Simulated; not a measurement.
**Run report: ThCu₂P₂, single-point calculation**

System: ThCu₂P₂ (P-3m1, 5 atoms in the cell).
Method: DFT PBE, scalar-relativistic, plane waves, PAW, no spin polarisation.

The structure derives from an entry of the Crystallography Open Database. Figures and captions count atoms from 1; the log counts them from 0 in places.

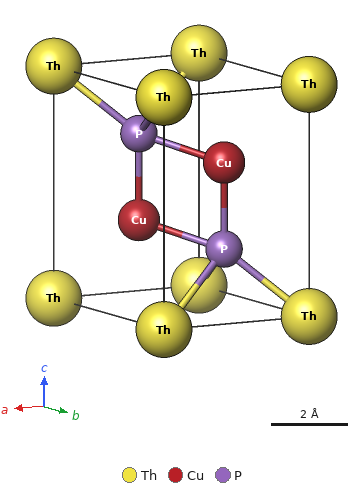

The input geometry (ball-and-stick view of the cell of the calculation, seen at an oblique angle). Near neighbours in the crystal (not all of them lie inside the picture): Th has 6 P at 2.89 Å; Cu has 4 P at 2.41 Å; P has 4 Cu at 2.41 Å and 3 Th at 2.89 Å.

**Input file**
```yaml
crystal:
  lattice:
    - [4.0279998802, 0.0, 0.0]
    - [-2.0139999401, 3.4883502227, 0.0]
    - [0.0, 0.0, 6.4690000347]
  atoms:
    - { symbol: Th, position: [0.0, 0.0, 0.0] }
    - { symbol: Cu, position: [0.3333333333, 0.6666666667, 0.637] }
    - { symbol: Cu, position: [0.6666666667, 0.3333333333, 0.363] }
    - { symbol: P, position: [0.3333333333, 0.6666666667, 0.2645] }
    - { symbol: P, position: [0.6666666667, 0.3333333333, 0.7355] }
basis:
  ecutwfc: 420
  ecutrho_ratio: 4
kpoints:
  mp_grid: { grid: [8, 8, 4] }
hamiltonian:
  xc: pbe
scf:
  occupations: { method: gaussian, width: 0.05 }
output:
  forces: true
  stress: true
  eigenvalues: true
```

Command:
```bash
dft run input.yaml --threads 8 --pin off --max-ram 12288MiB --backend cpu --events-out ev --progress --plain --runs-dir out
```

**Output**
```
Engine: dft, aarch64-unknown-linux-gnu
Pseudopotentials: kind: paw
Pseudopotential: Th, paw, valence charge 12, recommended cutoff 420 eV (normal), Th.paw
Pseudopotential: Cu, paw, valence charge 19, recommended cutoff 420 eV (normal), Cu.paw
Pseudopotential: P, paw, valence charge 5, recommended cutoff 420 eV (normal), P.paw
Functional definition: PBE
  parameter kappa = 0.804
  parameter beta = 0.06672455060314922
  exchange = pbe_x(kappa = kappa, mu = beta*pi^2/3)
  correlation = pbe_c(beta = beta)
Crystal: 5 atoms, lattice volume = 90.896 Å³
Basis set: ecut = 420 eV, 1785 PW (Γ), exchange–correlation on 54×54×90 points (8 copies of the dense FFT grid, shifted against one another)
Bands: 36, of which v1, the nominal top of the filled ones, is band 30 counted from 1 (29 counted from 0)
Symmetry: 12 space group operations
Space group: P-3m1 (ITA 164), of the structure as read, at distance tolerance 4.5e-5 Å
k-points: 35 of 256
Non-local potential: Th, projectors of the file, l = 0: 3, l = 1: 2, l = 2: 2, l = 3: 3
Non-local potential: Cu, projectors of the file, l = 0: 3, l = 1: 2, l = 2: 3, l = 3: 1
Non-local potential: P, projectors of the file, l = 0: 2, l = 1: 2, l = 2: 2
PAW form: soft (Blöchl's): semilocal exchange-correlation on the pseudo side does not see the compensation charge
PAW one-centre angular grid: Th, 590 points (default); XC on 64 Gauss nodes
PAW one-centre angular grid: Cu, 590 points (default); XC on 64 Gauss nodes
PAW one-centre angular grid: P, 110 points (default); XC on 64 Gauss nodes
Initial density: superposition of atomic densities (neutral atoms: chi_scale 0, normalization atom), corrected by the library's trained network
Initial wavefunctions: pseudopotential atomic-orbital guess
Functional: x = pbe(κ = 0.804, μ = 0.2195149727645171), c = pbe(β = 0.06672455060314922)
SCF iter   1: F=—  HF=-27999.320123 eV  |F-HF|=—  |Δ(HF+E_count)|=         —  Δρ=1.66e-3  dr2=1.31e-3  ethr=1.77e-3  ⟨swp⟩=6.5  Hψ=5302  notcnv=0
preconditioner: auto → Resta (q_TF=auto, 2.546 Å⁻¹)  ε∞=11.8  [insulator: Δε(μ)=0.206 eV  Ē_g=7.678 eV  σ=0.050 eV  W_gap=1.00  n_scr=22 (ndim 8)  ℏωp=25.2 eV  f_vac=0.013  D(μ)=0.01/eV (n_scr^D=0)  ε∞_Penn≈11.8]
SCF iter   2: F=—  HF=-27999.321461 eV  |F-HF|=—  |Δ(HF+E_count)|=   1.34e-3  Δρ=9.95e-4  dr2=4.27e-4  ethr=2.18e-6  ⟨swp⟩=3.1  Hψ=2903  notcnv=0  defer=4
SCF iter   3: F=—  HF=-27999.321979 eV  |F-HF|=—  |Δ(HF+E_count)|=   5.18e-4  Δρ=1.43e-3  dr2=1.34e-3  ethr=7.12e-7  ⟨swp⟩=2.0  Hψ=2254  notcnv=0  defer=2  recentre
automatic band count: iteration 3 solves 35 bands in place of 36: the levels show a gap, and the empty bands left out lie too high to hold charge; the band table lists the bands solved (type scf.n_extra_bands for more)
SCF iter   4: F=—  HF=-27999.321773 eV  |F-HF|=—  |Δ(HF+E_count)|=   2.06e-4  Δρ=1.76e-4  dr2=3.14e-5  ethr=7.12e-7  ⟨swp⟩=2.1  Hψ=1806  notcnv=0  defer=2
SCF iter   5: F=—  HF=-27999.321791 eV  |F-HF|=—  |Δ(HF+E_count)|=   1.76e-5  Δρ=8.44e-5  dr2=8.90e-6  ethr=5.23e-8  ⟨swp⟩=2.0  Hψ=1764  notcnv=0  defer=2
SCF iter   6: F=—  HF=-27999.321794 eV  |F-HF|=—  |Δ(HF+E_count)|=   3.95e-6  Δρ=4.08e-5  dr2=1.45e-6  ethr=1.48e-8  ⟨swp⟩=2.0  Hψ=1798  notcnv=0  defer=2
SCF iter   7: F=—  HF=-27999.321795 eV  |F-HF|=—  |Δ(HF+E_count)|=   4.14e-7  Δρ=1.29e-5  dr2=1.31e-7  ethr=2.42e-9  ⟨swp⟩=2.0  Hψ=1735  notcnv=0  defer=2
SCF iter   8: F=-27999.321795 eV  HF=-27999.321795 eV  |F-HF|=2.50e-8  |Δ(HF+E_count)|=   1.08e-8  Δρ=8.54e-6  dr2=4.58e-8  ethr=1.67e-10  ⟨swp⟩=7.8  Hψ=4902  notcnv=0
SCF 1 converged in 8 iterations: F = -27999.321795 eV  dr2 = 4.58e-8
  greatest PAW one-centre occupation: 1.000 electrons in one spin orbital (limit 2), on the Cu atom at site 2 (counted from 0), in its partial waves of l = 0
SCF converged after 8 iterations
Free energy (F): -27999.321795 eV
Harris-Foulkes:  -27999.321795 eV  (|F-HF|=2.50e-8)
Internal energy: -27999.321785 eV  (E = F + TS)
E sigma→0 (E₀):  -27999.321790 eV
Entropy (-TS):   -0.000010 eV (-0.002 meV/atom)
Fermi energy:    13.086986 eV
--- Per-component energies (eV) ---
  E_band       = -835.578132
  E_kinetic    = 968.424527
  E_local      = -11742.502129  (includes V_loc(G=0)·N_el)
  E_nonlocal   = 1009.360846
  E_hartree    = 5215.734756
  E_xc         = -692.447342
  E_vxc        = -532.175079  (∫ρ·V_xc dr)
  E_paw        = -16515.914772  (= ΣΔE_a)
  E_vpaw       = -970.129934  (= ΣTr[D̂ρ^β])
  E_aug_tail   = 0.000525  (compensation charges beyond the density's cutoff)
  E_ewald      = -6241.978194
  E_smearing   = -0.000010  (= −TS)
  E_closure    = -0.000000  (closes the sum)
  Σ components = -27999.321795   (vs F -27999.321795, Δ=0.00e0)
--- Forces (eV/Å), atoms counted from 1 ---
  atom   1  Th    -0.00000000     0.00000000     0.00000000
  atom   2  Cu    -0.00000000     0.00000000     0.01021546
  atom   3  Cu     0.00000000    -0.00000000    -0.01021546
  atom   4  P     -0.00000000     0.00000000     0.20917472
  atom   5  P     -0.00000000    -0.00000000    -0.20917472
  max |Σ_I F_I| component: 6.01e-17 eV/Å
--- Stress (GPa, compression-positive) ---
        0.172322       0.000000       0.000000
        0.000000       0.172322      -0.000000
        0.000000      -0.000000       0.499260
  P = ⅓ Tr σ = 0.2813 GPa (2.813 kbar)
--- Band table (eV; the first three rows and the last of 35) ---
  k-point 0: bands = ["-99.7690", "-99.7682", "-57.1902", "-57.1851", "-57.1235", "-57.1235", "-57.1192", "-57.1192", "-26.3085", "-4.7850", "-4.0479", "-4.0479", "1.0958", "3.2878", "7.3772", "8.7638", "8.7638", "8.8652", "8.8652", "9.2769", "9.6935", "9.6935", "10.1052", "10.3246", "10.3246", "11.7128", "11.7128", "12.3125", "12.9897", "12.9897", "14.1585", "14.6162", "14.6422", "14.6422", "15.2856"]
  k-point 1: bands = ["-99.7690", "-99.7681", "-57.1902", "-57.1851", "-57.1235", "-57.1235", "-57.1192", "-57.1192", "-26.3085", "-4.7970", "-4.0478", "-4.0478", "1.3567", "2.8783", "7.6596", "8.6546", "8.6546", "8.9840", "8.9840", "9.2734", "9.7555", "9.7555", "10.0853", "10.2658", "10.2658", "11.7757", "11.7757", "12.0067", "12.7420", "12.7420", "14.0422", "14.5640", "14.6791", "14.6791", "15.2814"]
  k-point 2: bands = ["-99.7690", "-99.7682", "-57.1902", "-57.1851", "-57.1235", "-57.1235", "-57.1192", "-57.1192", "-26.3085", "-4.8088", "-4.0478", "-4.0478", "1.9475", "2.1572", "7.9635", "8.5959", "8.5959", "9.0553", "9.0553", "9.2009", "9.8245", "9.8245", "10.1100", "10.1985", "10.1985", "11.7278", "11.8736", "11.8736", "12.4873", "12.4873", "13.9785", "14.4400", "14.6697", "14.6697", "15.2966"]
  k-point 34: bands = ["-99.7686", "-99.7685", "-57.1881", "-57.1874", "-57.1241", "-57.1217", "-57.1209", "-57.1187", "-26.2659", "-4.8233", "-4.5656", "-4.4503", "2.5372", "2.9804", "7.7711", "8.1193", "8.7324", "9.0755", "9.1008", "9.5779", "9.7121", "9.8397", "10.0414", "10.0431", "10.1320", "10.4373", "10.4796", "11.2002", "11.6575", "11.8016", "13.8905", "14.4014", "14.6416", "15.1148", "15.3330"]
```

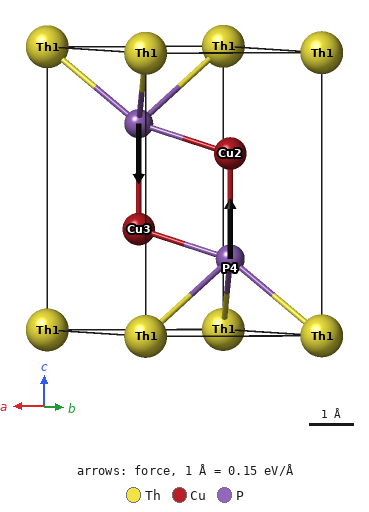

Forces on the atoms as black arrows (ball-and-stick view of the cell of the calculation, seen at an oblique angle; atoms are numbered from 1 in the order of the input); the smallest are left out. The largest act on P4, P5 (0.21 eV/Å). The geometry is not a stationary point of this energy.

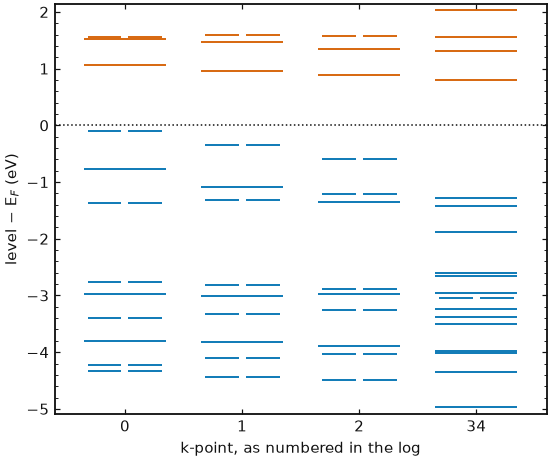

Kohn–Sham levels near the Fermi level (dotted) at the few k-points that the log prints; levels within 0.02 eV of each other stand side by side. Among these points the highest filled and lowest empty levels are 0.90 eV apart; the gap on the full mesh, 0.20 eV, has an edge at a point that isn't printed.

**Key numbers**

| quantity | value |
| --- | --- |
| outcome | converged |
| space group (tolerance 0.01 Å) | P-3m1 (164) |
| electrons treated | 60 |
| free energy | −27999.3218 eV |
| Fermi energy | 13.087 eV |
| gap on the k-point mesh | 0.20 eV |
| pressure | 0.28 GPa |
| largest force (length of the vector) | 0.209 eV/Å |
| hardware | 8 threads of Arm Neoverse V1, 24 GiB of memory available, shared host |
| wall time | 1.2 s (CPU time 8 s) |
| peak memory | 0.56 GiB |

Spin–orbit coupling is left out, which matters for Th.
